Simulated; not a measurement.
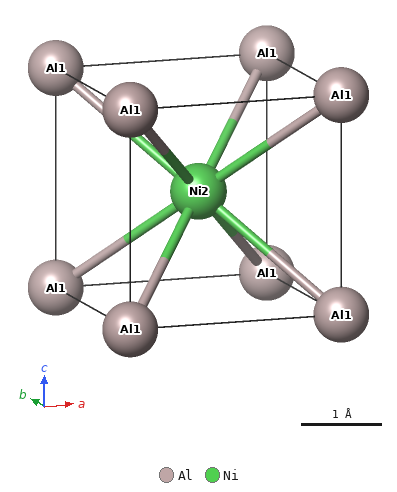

Figure 1. The structure as given in the input (ball-and-stick view of the cell of the calculation, seen slightly off an axis; atoms are numbered from 1 in the order of the input). Near neighbours in the crystal (not all of them lie inside the picture): Al has 8 Ni at 2.45 Å; Ni has 8 Al at 2.45 Å.

# AlNi: phonon calculation

System: AlNi (2 atoms in the cell).
Method: DFT LDA, scalar-relativistic, plane waves, PAW, no spin polarisation.

The structure derives from a Materials Project entry. It belongs to a series of runs on one base structure; here: response run with phthr1e-06. Figures and captions count atoms from 1; the log counts them from 0 in places.

### Input
```yaml
crystal:
  lattice:
    - [2.0028655974, -2.0028644312, 0.0]
    - [2.0028655974, 2.0028644312, 0.0]
    - [0.0, 0.0, 2.835133432]
  atoms:
    - { symbol: Al, position: [0.0, 0.0, 0.0] }
    - { symbol: Ni, position: [0.5, 0.5, 0.5] }
basis:
  ecutwfc: 420
kpoints:
  mp_grid: { grid: [16, 16, 14] }
hamiltonian:
  xc: lda
scf:
  occupations: { method: fermi_dirac, width: 0.15 }
  convergence: { dr2_threshold: 1.0e-06 }
output:
  eigenvalues: true
phonons:
  method: dfpt
```

Launch command:
```bash
dft run input.yaml --threads 1 --pin off --max-ram 3072MiB --backend cpu --events-out ev --progress --plain --runs-dir out
```

### Output
```
Warning: crystal.lattice, of which some number shows no typed digit to judge by, misses the space group found at crystal.symmetry.tolerance 1.0e-5 by more than rounding, which is why this is a warning: the operation that it misses by the most changes a squared length by the fraction 1.16e-6, and from 1e-6 on that is taken for a strain and not for rounding. The run uses the lattice that is a stretch of the typed one, with no rotation, onto the one that keeps every operation to a double's rounding (on a very oblique basis the stretch itself rounds by more); the deck's lattice vector that moved farthest moved by 8.25e-7 Å. To run the lattice as typed, set crystal.symmetry.tolerance under 1.16e-6, the least fraction by which an operation that the lattice misses changes a squared length (the same key also sets how far an atom may lie from its image, so lowering it can lose operations that the atoms keep only within it), or set crystal.symmetry.detect: false (a key that needs symmetry detection or time reversal refuses this as the deck is read). crystal.lattice made exact, in Å and degrees: [[2.002865014300085, -2.002865014300085, 0.0], [2.002865014300085, 2.002865014300085, 0.0], [0.0, 0.0, 2.835133432]]. Pasted over the deck's crystal.lattice, beside positions in fractional coordinates, it runs the same cell (given as lengths and angles, that cell in the form's own orientation, a rigid turn of the misfit's size from the one run here, for which a checkpoint.post_process_only pass over this run's state can be refused: where this run relaxes nothing, give such a pass this deck's own crystal.lattice, as typed; behind a relaxation, as crystal.lattice, the state's own cell, identity.cell in its checkpoint.json), and a matrix so pasted ends this notice, except on a very skew basis of the lattice, where the rounding of the pasted numbers themselves can read as a misfit: the cell is then moved again, and that move is told again. The lattice as run is in this notice's lattice.as_run_ang field (Run.prep()["deck_notices"] in Python, the deck_notice line of an events file, deck_notices of dft run --dry-run=json, or deck_notices in record.json in the deck's checkpoint.write directory).
zone centre: on kpoints.mp_grid the ground state, and the responses unless they are solved on pairs of k-points, stand on 584 of the mesh's 3584 k-points, reduced under 8 symmetry operations, with k and −k counted as one. Each operation leaves every solved displacement unchanged or reverses it
Engine: dft, aarch64-unknown-linux-gnu
Pseudopotentials: kind: paw
Pseudopotential: Al, paw, valence charge 3, recommended cutoff 420 eV (normal), Al.paw
Pseudopotential: Ni, paw, valence charge 18, recommended cutoff 420 eV (normal), Ni.paw
Functional definition: SPW92
  exchange = slater_x
  correlation = pw_c
Crystal: 2 atoms, lattice volume = 22.746 Å³
Basis set: ecut = 420 eV, 461 PW (Γ), exchange–correlation on 40×40×40 points (8 copies of the dense FFT grid, shifted against one another)
Bands: 15, of which v1, the nominal top of the filled ones, is band 11 counted from 1 (10 counted from 0)
Symmetry: 16 space group operations
k-points: 584 of 3584 (irreducible under 8 space group operations)
Non-local potential: Al, projectors of the file, l = 0: 2, l = 1: 2, l = 2: 1
Non-local potential: Ni, projectors of the file, l = 0: 3, l = 1: 2, l = 2: 3, l = 3: 1
PAW form: soft (Blöchl's): semilocal exchange-correlation on the pseudo side does not see the compensation charge
PAW frozen core: Al, regenerated for the run's functional, and the local potential with it (the file was generated under x = pbe(κ = 0.804, μ = 0.2195149727645171), c = pbe(β = 0.06672455060314922))
PAW frozen core: Ni, regenerated for the run's functional, and the local potential with it (the file was generated under x = pbe(κ = 0.804, μ = 0.2195149727645171), c = pbe(β = 0.06672455060314922))
PAW one-centre angular grid: Al, 110 points (default); XC on 64 Gauss nodes
PAW one-centre angular grid: Ni, 590 points (default); XC on 64 Gauss nodes
Initial density: superposition of atomic densities (neutral atoms: chi_scale 0, normalization atom), corrected by the library's trained network
Initial wavefunctions: pseudopotential atomic-orbital guess
Functional: x = slater, c = lda
SCF iter   1: F=—  HF=-6287.698145 eV  |F-HF|=—  |Δ(HF+E_count)|=         —  Δρ=1.71e-2  dr2=3.01e-2  ethr=1.77e-3  ⟨swp⟩=4.4  Hψ=39448  notcnv=0
preconditioner: auto → none  [metal: Δε(μ)=0.016 eV  Ē_g=10.027 eV  σ=0.150 eV  W_gap=0.03  n_scr=6 (ndim 8)  ℏωp=28.1 eV  f_vac=0.000  D(μ)=0.81/eV (n_scr^D=6)  sad-step TF]
SCF iter   2: F=—  HF=-6287.693398 eV  |F-HF|=—  |Δ(HF+E_count)|=   4.75e-3  Δρ=4.64e-3  dr2=1.97e-3  ethr=1.43e-4  ⟨swp⟩=2.0  Hψ=15131  notcnv=0  defer=1
SCF iter   3: F=—  HF=-6287.693146 eV  |F-HF|=—  |Δ(HF+E_count)|=   2.52e-4  Δρ=9.89e-4  dr2=8.77e-5  ethr=9.38e-6  ⟨swp⟩=1.0  Hψ=8827  notcnv=0  defer=1
SCF iter   4: F=—  HF=-6287.693133 eV  |F-HF|=—  |Δ(HF+E_count)|=   1.25e-5  Δρ=1.11e-4  dr2=2.22e-6  ethr=4.18e-7  ⟨swp⟩=1.2  Hψ=8868  notcnv=0  defer=1
iter 5 did not close the SCF: its close was put off for the readings that it lacked (scf_convergence_deferred on its scf_iter line)
SCF iter   5: F=-6287.693133 eV  HF=-6287.693133 eV  |F-HF|=7.56e-9  |Δ(HF+E_count)|=   3.52e-7  Δρ=7.92e-6  dr2=8.89e-9  ethr=1.06e-8  ⟨swp⟩=2.3  Hψ=12052  notcnv=0  defer=1
SCF iter   6: F=-6287.693133 eV  HF=-6287.693133 eV  |F-HF|=7.46e-11  |Δ(HF+E_count)|=  9.13e-10  Δρ=8.72e-7  dr2=9.16e-11  ethr=4.23e-11  ⟨swp⟩=5.0  Hψ=45631  notcnv=0
SCF 1 converged in 6 iterations: F = -6287.693133 eV  dr2 = 9.16e-11
  greatest PAW one-centre occupation: 1.002 electrons in one spin orbital (limit 2), on the Ni atom at site 1 (counted from 0), in its partial waves of l = 1
DFPT response loops at Γ: preconditioner auto → Kerker (q_TF=auto, 2.692 Å⁻¹) (partly filled bands, converged f_vac=0.000); β = 1.00, the filter's whole step (`scf.mixing.beta` (0.50) is not read by the response loops under this deck's `scf.mixing.preconditioner`; to damp them name `kerker` or `kerker_dos`, under which they read `scf.mixing.beta`, and type it under 1.00, their step now; both keys bind the ground state too); Broyden in place of MSR1
SCF converged after 6 iterations
Free energy (F): -6287.693133 eV
Harris-Foulkes:  -6287.693133 eV  (|F-HF|=7.46e-11)
Internal energy: -6287.633481 eV  (E = F + TS)
E sigma→0 (E₀):  -6287.663307 eV
Entropy (-TS):   -0.059652 eV (-29.826 meV/atom)
Fermi energy:    14.540713 eV
--- Per-component energies (eV) ---
  E_band       = -324.420622
  E_kinetic    = 313.832563
  E_local      = -4380.221861  (includes V_loc(G=0)·N_el)
  E_nonlocal   = 651.221148
  E_hartree    = 1883.954992
  E_xc         = -126.579339
  E_vxc        = -142.236242  (∫ρ·V_xc dr)
  E_paw        = -2009.380648  (= ΣΔE_a)
  E_vpaw       = -534.927450  (= ΣTr[D̂ρ^β])
  E_aug_tail   = 0.000419  (compensation charges beyond the density's cutoff)
  E_ewald      = -2620.950594
  E_core_change = 0.489837  (= ΣΔE_core)
  E_smearing   = -0.059652  (= −TS)
  E_closure    = 0.000000  (closes the sum)
  Σ components = -6287.693133   (vs F -6287.693133, Δ=0.00e0)
--- Band table (eV; the first three rows and the last of 584) ---
  k-point 0: bands = ["-88.1024", "-48.9338", "-48.9338", "-48.9333", "3.0359", "11.0117", "11.0118", "12.8487", "12.8487", "12.8511", "20.1626", "20.1971", "20.1971", "22.8516", "22.8587"]
  k-point 1: bands = ["-88.1023", "-48.9348", "-48.9337", "-48.9337", "3.1331", "11.0065", "11.0353", "12.8049", "12.8049", "12.8559", "19.1729", "20.3251", "20.3251", "22.8595", "23.7497"]
  k-point 2: bands = ["-88.1020", "-48.9388", "-48.9334", "-48.9334", "3.4233", "10.9670", "11.1022", "12.6867", "12.6867", "12.8694", "17.5467", "20.6964", "20.6964", "22.8619", "25.0608"]
  k-point 583: bands = ["-88.0967", "-48.9578", "-48.9578", "-48.9569", "10.1525", "10.1530", "10.1530", "13.4495", "13.4512", "16.4677", "16.4694", "16.4694", "18.5525", "19.2361", "19.2361"]
--- Phonons (Γ-DFPT): 4 representative perturbations + reference, on 584 of 3584 k-points (Σ response iterations 14) ---
  k mesh reduced under 8 symmetry operations, with k and −k counted as one. Each operation leaves every solved displacement unchanged or reverses it
  ASR residual: 1.092e-3 → 0.000e0 eV/Å²; symmetrization residual: 3.604e-7 eV/Å²
  ASR residual per site (eV/Å²): 3.58e-5 1.09e-3
  Γ frequencies (cm⁻¹): 0.00 0.00 0.00 307.15 307.15 307.27
  non-analytic LO–TO correction: not included (Born effective charges unavailable; polar crystals: no LO–TO splitting at Γ)
```

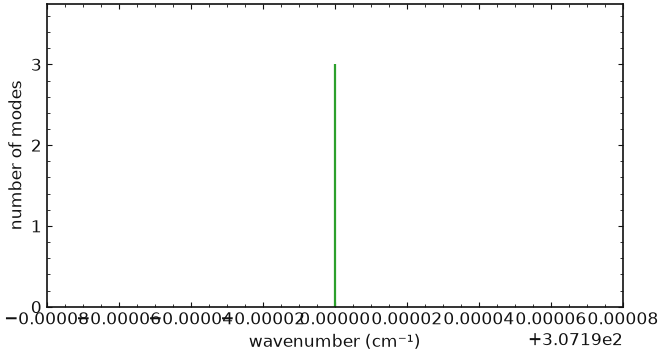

Figure 2. Optical phonons at the zone centre (no LO–TO term); neighbouring modes closer than 3 cm⁻¹ are counted in one stick. 3 modes from 307 to 307 cm⁻¹, none imaginary.

### Results in brief

```csv
quantity,value
outcome,converged
space group (tolerance 0.01 Å),Pm-3m (221)
electrons treated,21
free energy,−6287.6931 eV
Fermi energy,14.541 eV
gap on the k-point mesh,none (metallic)
hardware,"1 thread of Arm Neoverse V2, 128 GiB of memory available, shared host"
wall time,77 s
peak memory,0.84 GiB
```

### Notes

Results for this metal are sensitive to the k-point mesh. Warnings of the run: the structure was made exactly symmetric. The run has no spin polarisation, so a magnetic state may lie lower.
